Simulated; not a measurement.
# Absorption coefficient of KTaO₃

KTaO₃ in the cubic space group Pm3̄m, with a = 3.988 Å. The run used r²SCAN, for independent particles, on a mesh of 8 × 8 × 8 k-points with the bands interpolated in between, with Gaussian lines of 0.17 eV full width. The curve follows from the dielectric function.

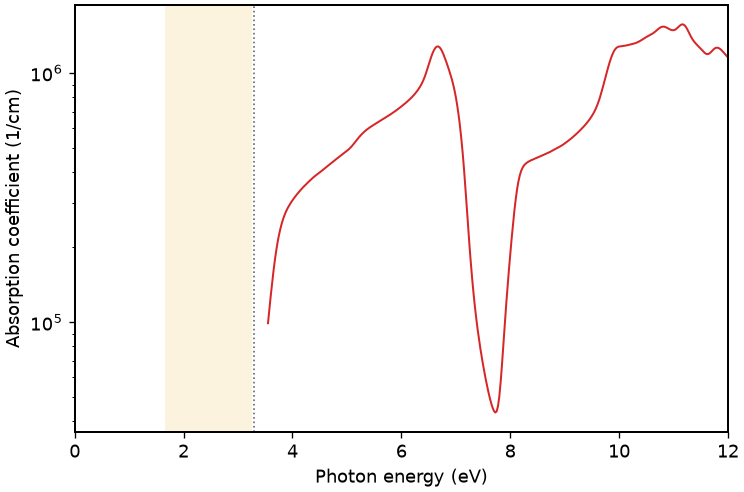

The dotted line marks the smallest vertical gap, 3.30 eV. The absorption curve is drawn from 3.5 eV on, since nearer the gap the width of the lines shapes it. At 4.5 eV the coefficient is 400000 per cm, so the intensity falls to 1/e within 25.0 nm. Visible light is shaded.

Excitons are missing, so measured absorption is stronger near its onset. Local fields are left out too. The smallest gap of all, 2.64 eV, is indirect; the weak absorption that sets in there needs phonons and is missing here. r²SCAN as a rule gives too small gaps, so direct absorption probably starts at a higher energy in the real crystal. Spin–orbit coupling, sizeable for Ta, isn't included.

Unless a measurement is named, the values are calculated.

Measured cost: 46 s on 4 threads of AMD EPYC (Zen 3), shared host (SCF, optical response and bands, r2SCAN, KTaO3, 5 atoms, k-mesh 6×6×6, cutoff 500 eV, dense mesh 8×8×8).
